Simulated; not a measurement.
## Charge state +1 of B_i (void) in SiC (F-43m)

Wanted: the geometry of B_i (void) at charge +1 in SiC (F-43m), and the states that it brings. We take a cell of 54 host atoms with 1 B put in.

Method: plane-wave PAW DFT, r2SCAN; relaxation and single points of a defect supercell at fixed charge in a uniform background.

### 1. Starting point

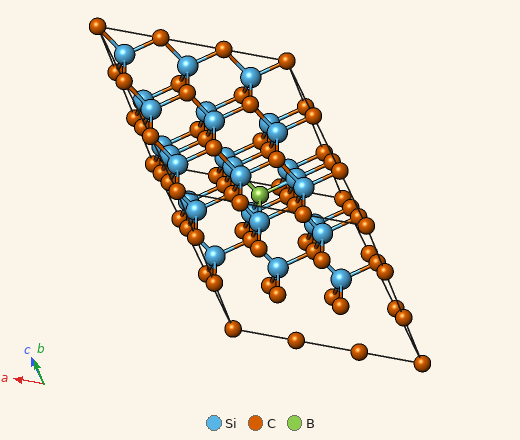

The starting structure, seen from a free direction (silicon blue, carbon orange, boron green). Bonds to atoms that aren't drawn are left out. Some periodic images of atoms are drawn too.

The cell holds 55 atoms: 27 Si, 27 C and 1 B. Cell: a = 9.242 Å, b = 9.242 Å, c = 9.242 Å, α = 60.0°, β = 60.0°, γ = 60.0°. It derives from SiC (space group F-43m). Nearest the centre at fractional (0.250, 0.250, 0.917): B55 at 0.00 Å, Si25 at 1.89 Å, Si7 at 1.89 Å, Si19 at 1.89 Å, Si29 at 1.89 Å, C20 at 2.18 Å, C8 at 2.18 Å, C2 at 2.18 Å. The cell carries charge +1.

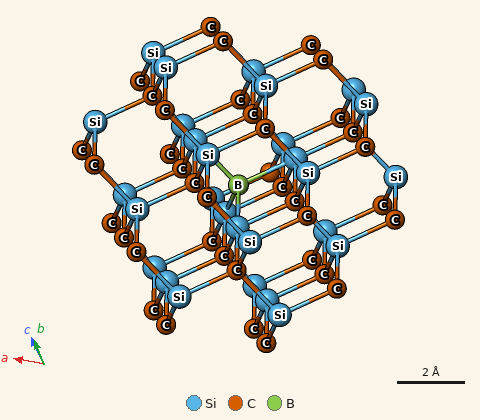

The atoms within 5 Å of the centre.

Screening for the image-charge correction: ε∞ = 7.06, ε0 = 10.43, computed on the host (DFPT, PBEsol, on the r2SCAN cell), and a cell off the functional's own equilibrium shifts the ionic part.

The cell's shortest repeat is 9.2 Å.

Spin is on, and the cell's moment is fixed at 2 μB.

### 2. Relaxation, r2SCAN

Each atom starts 0.05 Å or so off its site in a random direction: a symmetric start keeps its symmetry, and would miss off-centre moves and Jahn–Teller distortions. Forces are taken on a 2×2×2 shifted mesh. The cell holds 1 electron fewer than the neutral one, with a uniform background that keeps it neutral on the whole. The moment is locked at 2 μB to get this spin state; other moments, where tried, are runs of their own.

The input, qp1_M2.relax/input.yaml:

```yaml
crystal:
  lattice:
    - [0.0, 6.53488873, 6.53488873]
    - [6.53488873, 0.0, 6.53488873]
    - [6.53488873, 6.53488873, 0.0]
  atoms:
    - { symbol: Si, position: [0.0, 0.0, 0.0] }
    - { symbol: C, position: [0.08333333, 0.08333333, 0.08333333] }
    - { symbol: Si, position: [0.0, 0.0, 0.33333333] }
    - { symbol: C, position: [0.08333333, 0.08333333, 0.41666667] }
    - { symbol: Si, position: [0.0, 0.0, 0.66666667] }
    - { symbol: C, position: [0.08333333, 0.08333333, 0.75] }
    - { symbol: Si, position: [0.0, 0.33333333, 0.0] }
    - { symbol: C, position: [0.08333333, 0.41666667, 0.08333333] }
    - { symbol: Si, position: [0.0, 0.33333333, 0.33333333] }
    - { symbol: C, position: [0.08333333, 0.41666667, 0.41666667] }
    - { symbol: Si, position: [0.0, 0.33333333, 0.66666667] }
    - { symbol: C, position: [0.08333333, 0.41666667, 0.75] }
    - { symbol: Si, position: [0.0, 0.66666667, 0.0] }
    - { symbol: C, position: [0.08333333, 0.75, 0.08333333] }
    - { symbol: Si, position: [0.0, 0.66666667, 0.33333333] }
    - { symbol: C, position: [0.08333333, 0.75, 0.41666667] }
    - { symbol: Si, position: [0.0, 0.66666667, 0.66666667] }
    - { symbol: C, position: [0.08333333, 0.75, 0.75] }
    - { symbol: Si, position: [0.33333333, 0.0, 0.0] }
    - { symbol: C, position: [0.41666667, 0.08333333, 0.08333333] }
    - { symbol: Si, position: [0.33333333, 0.0, 0.33333333] }
    - { symbol: C, position: [0.41666667, 0.08333333, 0.41666667] }
    - { symbol: Si, position: [0.33333333, 0.0, 0.66666667] }
    - { symbol: C, position: [0.41666667, 0.08333333, 0.75] }
    - { symbol: Si, position: [0.33333333, 0.33333333, 0.0] }
    - { symbol: C, position: [0.41666667, 0.41666667, 0.08333333] }
    - { symbol: Si, position: [0.33333333, 0.33333333, 0.33333333] }
    - { symbol: C, position: [0.41666667, 0.41666667, 0.41666667] }
    - { symbol: Si, position: [0.33333333, 0.33333333, 0.66666667] }
    - { symbol: C, position: [0.41666667, 0.41666667, 0.75] }
    - { symbol: Si, position: [0.33333333, 0.66666667, 0.0] }
    - { symbol: C, position: [0.41666667, 0.75, 0.08333333] }
    - { symbol: Si, position: [0.33333333, 0.66666667, 0.33333333] }
    - { symbol: C, position: [0.41666667, 0.75, 0.41666667] }
    - { symbol: Si, position: [0.33333333, 0.66666667, 0.66666667] }
    - { symbol: C, position: [0.41666667, 0.75, 0.75] }
    - { symbol: Si, position: [0.66666667, 0.0, 0.0] }
    - { symbol: C, position: [0.75, 0.08333333, 0.08333333] }
    - { symbol: Si, position: [0.66666667, 0.0, 0.33333333] }
    - { symbol: C, position: [0.75, 0.08333333, 0.41666667] }
    - { symbol: Si, position: [0.66666667, 0.0, 0.66666667] }
    - { symbol: C, position: [0.75, 0.08333333, 0.75] }
    - { symbol: Si, position: [0.66666667, 0.33333333, 0.0] }
    - { symbol: C, position: [0.75, 0.41666667, 0.08333333] }
    - { symbol: Si, position: [0.66666667, 0.33333333, 0.33333333] }
    - { symbol: C, position: [0.75, 0.41666667, 0.41666667] }
    - { symbol: Si, position: [0.66666667, 0.33333333, 0.66666667] }
    - { symbol: C, position: [0.75, 0.41666667, 0.75] }
    - { symbol: Si, position: [0.66666667, 0.66666667, 0.0] }
    - { symbol: C, position: [0.75, 0.75, 0.08333333] }
    - { symbol: Si, position: [0.66666667, 0.66666667, 0.33333333] }
    - { symbol: C, position: [0.75, 0.75, 0.41666667] }
    - { symbol: Si, position: [0.66666667, 0.66666667, 0.66666667] }
    - { symbol: C, position: [0.75, 0.75, 0.75] }
    - { symbol: B, position: [0.25, 0.25, 0.916667] }
  host:
    repeats: [3, 3, 3]
    atoms:
      - { symbol: Si, position: [0.0, 0.0, 0.0] }
      - { symbol: C, position: [0.25, 0.25, 0.25] }
total_charge: 1
basis:
  ecutwfc: 500
  xc_grid: 2
hamiltonian:
  xc: r2scan
  pseudopotentials: { kind: paw, paw: { folder: soft_1 } }
kpoints:
  mp_grid: { grid: [2, 2, 2], shift: [0.5, 0.5, 0.5] }
magnetization:
  spin_polarized: true
  initial_magnetization: 2
  spin_locking: { lock_magnetization: hard }
scf:
  occupations: { method: fixed }
  max_iter: 60
output:
  forces: true
  charged_corrections:
    epsilon: 7.06
    static_epsilon: 10.43
    defect_position: [0.25, 0.25, 0.916667]
relax:
  f_tol: 0.02
  max_steps: 80
  random_displacement: { amplitude: 0.05, seed: 3427 }
checkpoint:
  write: "../qp1_M2.relax.run"
  compress: false
  write_wavefunctions: true
  write_every: 100000
```

The run is started by

```bash
> dft run input.yaml --threads 4 --pin off --max-ram 7536MiB --backend cpu --events-out ev --progress --plain --runs-dir out
```

Numbers of over 12 decimals in the logs are rounded to 6 here.

What it wrote:

```text
[... repeated set-up lines and file paths are left out, and long positions are rounded to six places ...]
Warning: This run holds its total moment fixed (magnetization.spin_locking.lock_magnetization: hard) and mixes its density by anderson or broyden (scf.mixing.algorithm, typed or taken by auto). [...]
Engine: dft, aarch64-unknown-linux-gnu
Pseudopotentials: kind: paw
Pseudopotential: Si, paw, valence charge 4, recommended cutoff 500 eV (meta_gga), soft_1/Si.paw
Pseudopotential: C, paw, valence charge 4, recommended cutoff 500 eV (meta_gga), soft_1/C.paw
Pseudopotential: B, paw, valence charge 3, recommended cutoff 500 eV (meta_gga), soft_1/B.paw
Functional definition: r2SCAN
  parameter k0 = 0.174
  parameter k1 = 0.065
  parameter a1 = 4.9479
  exchange = r2scan_x(k0 = k0, k1 = k1, a1 = a1)
  correlation = r2scan_c
Crystal: 55 atoms, lattice volume = 558.142 Å³
Basis set: ecut = 500 eV, 14163 PW (Γ), exchange–correlation on 144×144×144 points (8 copies of the dense FFT grid, shifted against one another)
Bands: 165, of which v1, the nominal top of the filled ones, is band 109 counted from 1 (108 counted from 0)
Symmetry: 1 space group operations
k-points: 4 of 8 (time reversal used)
Non-local potential: Si, projectors of the file, l = 0: 2, l = 1: 2, l = 2: 1
Non-local potential: C, projectors of the file, l = 0: 2, l = 1: 2, l = 2: 1
Non-local potential: B, projectors of the file, l = 0: 2, l = 1: 2, l = 2: 1
PAW form: soft (Blöchl's): semilocal exchange-correlation on the pseudo side does not see the compensation charge
PAW frozen core: Si, regenerated for the run's functional (the file was generated under x = pbe(κ = 0.804, μ = 0.219515), c = pbe(β = 0.066725))
PAW frozen core: C, regenerated for the run's functional (the file was generated under x = pbe(κ = 0.804, μ = 0.219515), c = pbe(β = 0.066725))
PAW frozen core: B, regenerated for the run's functional (the file was generated under x = pbe(κ = 0.804, μ = 0.219515), c = pbe(β = 0.066725))
PAW one-centre angular grid: Si, 302 points (default); XC on 160 Gauss nodes
PAW one-centre angular grid: C, 302 points (default); XC on 219 of its mesh's 2255 points in the sphere
PAW one-centre angular grid: B, 302 points (default); XC on 223 of its mesh's 2233 points in the sphere
Initial density: superposition of atomic densities (chi_scale 0.1, normalization cell)
Starting moments: Σ|m| = 2 μB on 55 of 55 sites
Initial wavefunctions: pseudopotential atomic-orbital guess
Functional: x = r2scan, c = r2scan; τ floored in thin density (d = 2e-4 eV/Å³)
SCF iter   1: F=—  HF=-24257.961071 eV  |F-HF|=—  |Δ(HF+E_count)|=         —  Δρ=7.27e-2 (↑7.27e-2 ↓7.23e-2)  dr2=1.44e2  dr2_τ=3.74e0  dr2_m=2.54e-1  M=2.000 μB ∫|m|=2.002 μB  β_m=1.20  ethr=3.10e-3  ⟨swp⟩=5.0  Hψ=4619  notcnv=0  defer=424
preconditioner: auto → Resta (q_TF=auto, 2.333 Å⁻¹)  ε∞=3.9  [insulator: Δε(μ)=0.102 eV  Ē_g=13.632 eV  n_scr=112 (ndim 8)  ℏωp=23.2 eV  f_vac=0.000  ε∞_Penn≈3.9]
spin=Collinear: Resta preconditioning applied to the charge; magnetization (m = ρ↑ − ρ↓) channel mixes plain (no charge-response kernel on spin).
SCF iter   2: F=—  HF=-24230.094213 eV  |F-HF|=—  |Δ(HF+E_count)|=    2.79e1  Δρ=4.23e-2 (↑4.23e-2 ↓4.23e-2)  dr2=4.82e1  dr2_τ=1.94e-1  dr2_m=8.01e-3  M=2.000 μB ∫|m|=2.140 μB  β_m=1.20  ethr=3.10e-3  ⟨swp⟩=3.0  Hψ=2330  notcnv=0  defer=426  κ⁻¹=1.0e0(r=1)
SCF iter   3: F=—  HF=-24220.814805 eV  |F-HF|=—  |Δ(HF+E_count)|=    9.28e0  Δρ=1.61e-2 (↑1.57e-2 ↓1.61e-2)  dr2=3.99e0  dr2_τ=1.87e-2  dr2_m=1.12e-2  M=2.000 μB ∫|m|=2.238 μB  β_m=1.20  ethr=3.10e-3  ⟨swp⟩=3.1  Hψ=2103  notcnv=0  defer=427  κ⁻¹=6.3e-2(r=2)
SCF iter   4: F=—  HF=-24221.299742 eV  |F-HF|=—  |Δ(HF+E_count)|=   4.85e-1  Δρ=1.05e-2 (↑1.05e-2 ↓1.05e-2)  dr2=1.39e0  dr2_τ=7.53e-3  dr2_m=2.12e-3  M=2.000 μB ∫|m|=2.180 μB  β_m=1.20  ethr=1.83e-3  ⟨swp⟩=3.1  Hψ=2054  notcnv=0  defer=430  κ⁻¹=3.8e-3(r=3)
SCF iter   5: F=—  HF=-24221.516643 eV  |F-HF|=—  |Δ(HF+E_count)|=   2.17e-1  Δρ=1.89e-3 (↑1.51e-3 ↓1.89e-3)  dr2=5.31e-2  dr2_τ=5.35e-4  dr2_m=3.20e-3  M=2.000 μB ∫|m|=2.107 μB  β_m=1.20  ethr=6.38e-4  ⟨swp⟩=3.1  Hψ=2006  notcnv=0  defer=431  κ⁻¹=2.0e-4(r=4)
SCF iter   6: F=—  HF=-24221.534371 eV  |F-HF|=—  |Δ(HF+E_count)|=   1.77e-2  Δρ=8.73e-4 (↑8.30e-4 ↓8.73e-4)  dr2=1.20e-2  dr2_τ=1.31e-4  dr2_m=3.94e-4  M=2.000 μB ∫|m|=2.127 μB  β_m=1.20  ethr=2.44e-5  ⟨swp⟩=3.1  Hψ=1899  notcnv=0  defer=432  κ⁻¹=1.5e-4(r=5)
SCF iter   7: F=—  HF=-24221.537855 eV  |F-HF|=—  |Δ(HF+E_count)|=   3.48e-3  Δρ=6.10e-4 (↑5.51e-4 ↓6.10e-4)  dr2=4.97e-3  dr2_τ=3.14e-5  dr2_m=9.98e-5  M=2.000 μB ∫|m|=2.132 μB  β_m=1.20  ethr=5.50e-6  ⟨swp⟩=2.8  Hψ=1827  notcnv=0  defer=432  κ⁻¹=2.4e-5(r=6)
SCF iter   8: F=—  HF=-24221.539632 eV  |F-HF|=—  |Δ(HF+E_count)|=   1.78e-3  Δρ=3.05e-4 (↑3.05e-4 ↓2.68e-4)  dr2=1.10e-3  dr2_τ=7.61e-6  dr2_m=3.41e-5  M=2.000 μB ∫|m|=2.136 μB  β_m=1.20  ethr=2.28e-6  ⟨swp⟩=3.0  Hψ=2175  notcnv=0  defer=432  κ⁻¹=2.3e-6(r=7)
SCF iter   9: F=—  HF=-24221.539979 eV  |F-HF|=—  |Δ(HF+E_count)|=   3.47e-4  Δρ=1.92e-4 (↑1.92e-4 ↓1.65e-4)  dr2=4.95e-4  dr2_τ=2.15e-6  dr2_m=6.18e-6  M=2.000 μB ∫|m|=2.136 μB  β_m=1.20  ethr=5.06e-7  ⟨swp⟩=2.2  Hψ=1822  notcnv=0  defer=432  κ⁻¹=1.2e-6(r=8)
SCF iter  10: F=—  HF=-24221.540028 eV  |F-HF|=—  |Δ(HF+E_count)|=   4.93e-5  Δρ=9.67e-5 (↑7.76e-5 ↓9.67e-5)  dr2=1.08e-4  dr2_τ=7.27e-7  dr2_m=5.31e-6  M=2.000 μB ∫|m|=2.136 μB  β_m=1.20  ethr=2.27e-7  ⟨swp⟩=2.1  Hψ=1814  notcnv=0  defer=432  κ⁻¹=8.2e-7(r=8)
SCF iter  11: F=—  HF=-24221.540088 eV  |F-HF|=—  |Δ(HF+E_count)|=   5.94e-5  Δρ=4.29e-5 (↑3.01e-5 ↓4.29e-5)  dr2=1.71e-5  dr2_τ=1.36e-7  dr2_m=2.88e-6  M=2.000 μB ∫|m|=2.136 μB  β_m=1.20  ethr=4.96e-8  ⟨swp⟩=2.1  Hψ=1805  notcnv=0  defer=432  κ⁻¹=4.9e-6(r=8)
SCF iter  12: F=—  HF=-24221.540111 eV  |F-HF|=—  |Δ(HF+E_count)|=   2.36e-5  Δρ=2.42e-5 (↑2.42e-5 ↓1.69e-5)  dr2=7.28e-6  dr2_τ=6.48e-8  dr2_m=1.09e-6  M=2.000 μB ∫|m|=2.136 μB  β_m=1.20  ethr=4.59e-9  ⟨swp⟩=5.0  Hψ=4190  notcnv=0  κ⁻¹=2.3e-6(r=8)
SCF iter  13: F=—  HF=-24221.540116 eV  |F-HF|=—  |Δ(HF+E_count)|=   4.71e-6  Δρ=1.06e-5 (↑1.06e-5 ↓7.49e-6)  dr2=1.54e-6  dr2_τ=7.16e-9  dr2_m=8.51e-8  M=2.000 μB ∫|m|=2.135 μB  β_m=1.20  ethr=3.34e-9  ⟨swp⟩=5.0  Hψ=3871  notcnv=0  κ⁻¹=1.6e-5(r=8)
SCF iter  14: F=-24221.540116 eV  HF=-24221.540117 eV  |F-HF|=3.42e-8  |Δ(HF+E_count)|=   4.34e-7  Δρ=4.65e-6 (↑4.65e-6 ↓4.00e-6)  dr2=3.12e-7  dr2_τ=1.56e-9  dr2_m=8.85e-9  M=2.000 μB ∫|m|=2.135 μB  ethr=7.04e-10  ⟨swp⟩=4.0  Hψ=3107  notcnv=0
SCF 1 converged in 14 iterations: F = -24221.540116 eV  dr2 = 3.12e-7
[...]
relax step  15: F+E_penalty+E_count = -24226.87135026 eV  Δ(F+E_penalty+E_count) = -3.219e-4 eV  max|allowed force component| = 2.065e-2 eV/Å  Δτ_max = 0.0027 Å  (8 SCF iters, accepted)
SCF iter   1: F=—  HF=-24226.871675 eV  |F-HF|=—  |Δ(HF+E_count)|=         —  Δρ=4.34e-5 (↑4.28e-5 ↓4.34e-5)  dr2=4.60e-5  dr2_τ=7.29e-6  dr2_m=4.36e-7  M=2.000 μB ∫|m|=2.096 μB  β_m=1.20  ethr=3.27e-7  ⟨swp⟩=4.1  Hψ=2609  notcnv=0  defer=432
SCF iter   2: F=—  HF=-24226.871453 eV  |F-HF|=—  |Δ(HF+E_count)|=   2.22e-4  Δρ=3.07e-5 (↑3.07e-5 ↓3.07e-5)  dr2=2.24e-5  dr2_τ=2.82e-8  dr2_m=1.47e-8  M=2.000 μB ∫|m|=2.096 μB  β_m=1.20  ethr=2.11e-8  ⟨swp⟩=2.5  Hψ=2070  notcnv=0  defer=398  κ⁻¹=1.0e0(r=1)
SCF iter   3: F=—  HF=-24226.871448 eV  |F-HF|=—  |Δ(HF+E_count)|=   4.96e-6  Δρ=1.42e-5 (↑1.42e-5 ↓1.42e-5)  dr2=4.06e-6  dr2_τ=9.48e-9  dr2_m=9.95e-9  M=2.000 μB ∫|m|=2.096 μB  β_m=1.20  ethr=1.03e-8  ⟨swp⟩=2.2  Hψ=1617  notcnv=0  defer=398  κ⁻¹=2.3e-1(r=2)
SCF iter   4: F=—  HF=-24226.871447 eV  |F-HF|=—  |Δ(HF+E_count)|=   5.47e-7  Δρ=4.98e-6 (↑4.98e-6 ↓4.91e-6)  dr2=4.94e-7  dr2_τ=1.69e-9  dr2_m=3.74e-9  M=2.000 μB ∫|m|=2.096 μB  β_m=1.20  ethr=1.86e-9  ⟨swp⟩=2.0  Hψ=1764  notcnv=0  defer=398  κ⁻¹=6.8e-3(r=3)
SCF iter   5: F=—  HF=-24226.871447 eV  |F-HF|=—  |Δ(HF+E_count)|=   4.77e-8  Δρ=2.20e-6 (↑2.01e-6 ↓2.20e-6)  dr2=6.61e-8  dr2_τ=4.68e-10  dr2_m=2.18e-9  M=2.000 μB ∫|m|=2.096 μB  β_m=1.20  ethr=4.59e-11  ⟨swp⟩=3.0  Hψ=4445  notcnv=0  κ⁻¹=1.6e-3(r=4)
SCF iter   6: F=—  HF=-24226.871447 eV  |F-HF|=—  |Δ(HF+E_count)|=   2.79e-8  Δρ=1.14e-6 (↑1.05e-6 ↓1.14e-6)  dr2=1.80e-8  dr2_τ=1.08e-10  dr2_m=7.00e-10  M=2.000 μB ∫|m|=2.096 μB  β_m=1.20  ethr=3.03e-11  ⟨swp⟩=3.5  Hψ=3160  notcnv=0  κ⁻¹=6.3e-4(r=5)
SCF iter   7: F=-24226.871447 eV  HF=-24226.871447 eV  |F-HF|=7.28e-10  |Δ(HF+E_count)|=   7.85e-9  Δρ=5.28e-7 (↑5.07e-7 ↓5.28e-7)  dr2=4.85e-9  dr2_τ=2.21e-11  dr2_m=3.14e-11  M=2.000 μB ∫|m|=2.096 μB  ethr=8.26e-12  ⟨swp⟩=3.6  Hψ=3105  notcnv=0
SCF 16 converged in 7 iterations: F = -24226.871447 eV  dr2 = 4.85e-9
relax step  16: F+E_penalty+E_count = -24226.87144714 eV  Δ(F+E_penalty+E_count) = -9.688e-5 eV  max|allowed force component| = 3.047e-3 eV/Å  Δτ_max = 0.0011 Å  (7 SCF iters, accepted)
NSCF: frozen V_eff on 4 k-points
the band table was solved once a step of the walk had ended and its energy, with any forces and stress, was formed, with the checks that follow a solve (7821 applications of the Hamiltonian). They found nothing against the state; [...]
iter 1 solved again at ethr=2.23e-12 eV; its pass at ethr=3.10e-3 eV (dr2=4.86e-9 eV) is discarded
SCF iter   1: F=—  HF=-24226.871447 eV  |F-HF|=—  |Δ(HF+E_count)|=         —  Δρ=5.29e-7 (↑5.07e-7 ↓5.29e-7)  dr2=4.85e-9  dr2_τ=2.21e-11  dr2_m=3.16e-11  M=2.000 μB ∫|m|=2.096 μB  β_m=1.20  ethr=2.23e-12  ⟨swp⟩=2.1  Hψ=4538  notcnv=0
SCF iter   2: F=-24226.871447 eV  HF=-24226.871447 eV  |F-HF|=6.98e-10  |Δ(HF+E_count)|=  7.28e-10  Δρ=3.86e-7 (↑3.79e-7 ↓3.86e-7)  dr2=2.55e-9  dr2_τ=1.06e-11  dr2_m=4.93e-12  M=2.000 μB ∫|m|=2.096 μB  ethr=2.22e-12  ⟨swp⟩=2.5  Hψ=2035  notcnv=0
SCF 17 converged in 2 iterations: F = -24226.871447 eV  dr2 = 2.55e-9
NSCF: frozen V_eff on 4 k-points
the band table was solved once a step of the walk had ended and its energy, with any forces and stress, was formed, with the checks that follow a solve (4907 applications of the Hamiltonian). They found nothing against the state; [...]
SCF converged after 2 iterations
Stability not checked: this state was not tested for a lower state beside it, because the mixer in use, unlike msr1, does not test its closes by its own steps (another_mixer; see scf.mixing.algorithm and scf.lower_state_search)
Magnetization: 2.0000 μB (110.0000 up, 108.0000 down)
Absolute magnetization: 2.0995 μB (∫|ρ↑−ρ↓|, with the PAW one-centre terms)
Spin contamination: 0.0089 ħ² per cell (⟨S²⟩ above its minimum at these occupations)
Per-site moments (μB) at R_I (Å): [(0.00504906, 0.774054), (0.0076767, 0.753684), (0.00477644, 0.774194), [... 52 left out ...]
Free energy (F): -24226.871447 eV
Harris-Foulkes:  -24226.871447 eV  (|F-HF|=6.98e-10)
Internal energy: -24226.871447 eV  (E = F + TS)
E sigma→0 (E₀):  -24226.871447 eV
Fermi energy:    11.753328 (↑ 11.996346, ↓ 9.372807) eV
--- Per-component energies (eV) ---
  E_band       = 712.871230
  E_kinetic    = 3655.810579
  E_local      = -2589.179657  (includes V_loc(G=0)·N_el)
  E_nonlocal   = 1191.238430
  E_hartree    = 886.319585
  E_xc         = -2762.818614
  E_vxc        = -3212.297316  (∫ρ·V_xc dr)
  E_paw        = -16816.674589  (= ΣΔE_a)
  E_vpaw       = -255.156387  (= ΣTr[D̂ρ^β])
  E_aug_tail   = 0.000396  (compensation charges beyond the density's cutoff)
  E_vtau       = 149.816089  (kinetic-family band-sum trace: ∫τ·v_τ [+ j·A + Jᵃ·Aᵃ] dr)
  E_ewald      = -7788.816546
  E_core_change = -2.751031  (= ΣΔE_core)
  E_smearing   = -0.000000  (= −TS)
  E_closure    = 0.000000  (closes the sum)
  E_deformation_potential = 18.321688  (in the stress; not in F)
  Σ components = -24226.871447   (vs F -24226.871447, Δ=0.00e0)
--- Forces (eV/Å), atoms counted from 1 ---
  atom   1  Si     0.00136378     0.00005712     0.00054103
  atom   2  C      0.00010124    -0.00021481    -0.00069945
  [... 4 atoms left out ...]
  atom   7  Si    -0.00094056     0.00045888    -0.00104941
  atom   8  C      0.00098632    -0.00081373     0.00042571
  [... 10 atoms left out ...]
  atom  19  Si    -0.00063445    -0.00179404     0.00313965
  atom  20  C      0.00180426    -0.00040174     0.00019383
  [... 3 atoms left out ...]
  atom  24  C      0.00102528     0.00106462    -0.00114428
  atom  25  Si    -0.00299080     0.00020914    -0.00143709
  [... 3 atoms left out ...]
  atom  29  Si     0.00087020     0.00145997    -0.00062820
  atom  30  C      0.00098853    -0.00117895     0.00133891
  [... 24 atoms left out ...]
  atom  55  B     -0.00082974     0.00306792     0.00173990
  max |Σ_I F_I| component: 5.02e-3 eV/Å
--- Charged-cell corrections in eV (Makov–Payne, q = +1.000 e, ε = 10.430) ---
  F (periodic)     = -24226.871447  (uncorrected; the corrections below are reported, never added to it)
  E_corr1          = +0.242156  (monopole, q²α_M/2εL)
  F Makov-Payne    = -24226.629291  (F + E_corr1; no measured alignment; for a localised charge, not one spread in a band: unchecked)
  no potential alignment in this run, which stands beside a crystal: run the host's input off dft write-host-input, and read the two finished runs by dft place-levels (neither reads a slab, a wire or a sheet, whose cell leaves a vacuum)
--- Band table (eV; the first three rows and the last of 8) ---
  k-point 0 ↑: bands = ["-7.1891", "-6.0174", "-5.3139", "-5.0165", [... 157 left out ...] "18.3062", "18.4444", "18.4686", "18.5814"]
  k-point 1 ↑: bands = ["-7.0773", "-6.0455", "-5.6840", "-5.2742", [... 157 left out ...] "18.1171", "18.1334", "18.2938", "18.3483"]
  [... further k-points left out ...]
--- Relaxed structure (16 steps of the walk, 16 accepted, 0 SCFs on fresh bases) ---
  F+E_penalty+E_count = -24226.87144714 eV   max|allowed force component| = 3.047e-3 eV/Å
  atoms:
    - { symbol: Si, position: [-0.005118, 0.000708, 0.001451] }
    - { symbol: C, position: [0.074867, 0.084435, 0.086997] }
    [... 4 atoms left out ...]
    - { symbol: Si, position: [-0.002332, 0.334416, 0.000466] }
    - { symbol: C, position: [0.075018, 0.420763, 0.086828] }
    [... 10 atoms left out ...]
    - { symbol: Si, position: [0.316403, -0.012115, 0.014811] }
    - { symbol: C, position: [0.418797, 0.090314, 0.067834] }
    [... 3 atoms left out ...]
    - { symbol: C, position: [0.418629, 0.089912, 0.755955] }
    - { symbol: Si, position: [0.316940, 0.347810, 0.013860] }
    [... 3 atoms left out ...]
    - { symbol: Si, position: [0.316409, 0.348731, 0.653948] }
    - { symbol: C, position: [0.418787, 0.401769, 0.756392] }
    [... 24 atoms left out ...]
    - { symbol: B, position: [0.408129, 0.197301, 0.863365] }
```

It took 16 min on 4 threads of Arm Neoverse V1, shared host; peak memory 3.3 GiB; 60 min of CPU time.

(Continued in part 2 of 2.)

[Logs are printed without paths, hosts, clocks, repeated set-up lines and the standing remarks that a program may print on its own settings, such as how far it seeks lower states.]

[Hosts, paths, dates, database ids (printed as entryN), source tags and the programs' standing remarks are cut or masked in the printed files.]

[A defect's name tells the site on which it was built; relaxed atoms can leave that site.]

[For some hosts the program warned that the k-mesh of the response run may be too coarse for force constants and the static dielectric constant; such warnings are not shown here.]
